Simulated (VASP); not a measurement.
# GaN: density of states

GaN, hexagonal, space group P6₃mc (No. 186), a = 3.188 Å and c = 5.195 Å. An r²SCAN calculation by VASP (a plane-wave cutoff of 520 eV and 17 × 17 × 9 k-points). The cell was relaxed with r²SCAN. Zero is the top of the valence band.

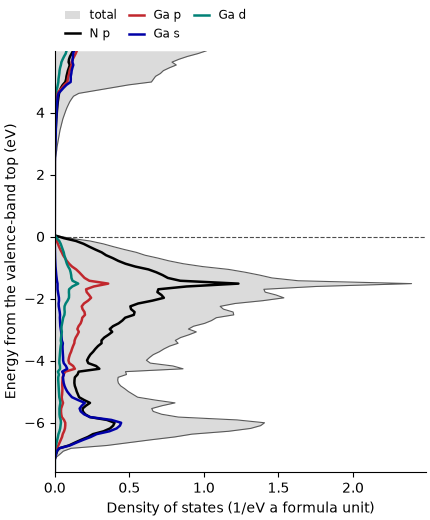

Between 0 and 2.30 eV the mesh has no states: that is the gap. The filled states reach without a break from zero down to about −7.1 eV and hold 6 electrons a formula unit; taken together they are mainly N p (about 40 %). The run's other 12 electrons a formula unit lie deeper. Gaps from r²SCAN tend to fall short of measured ones. Just above the gap the states are so sparse that the curve seems empty up to about 2.9 eV. The curves by orbital and the shares of the total count only what lies inside spheres round the atoms; the rest lies between them.

Measured cost: 6.4 min on 2 MPI ranks of AMD EPYC 9R14 (Zen 4), shared host (VASP, SCF and DOS, r2SCAN, GaN, 4 atoms, k-mesh 17×17×9, cutoff 520 eV).
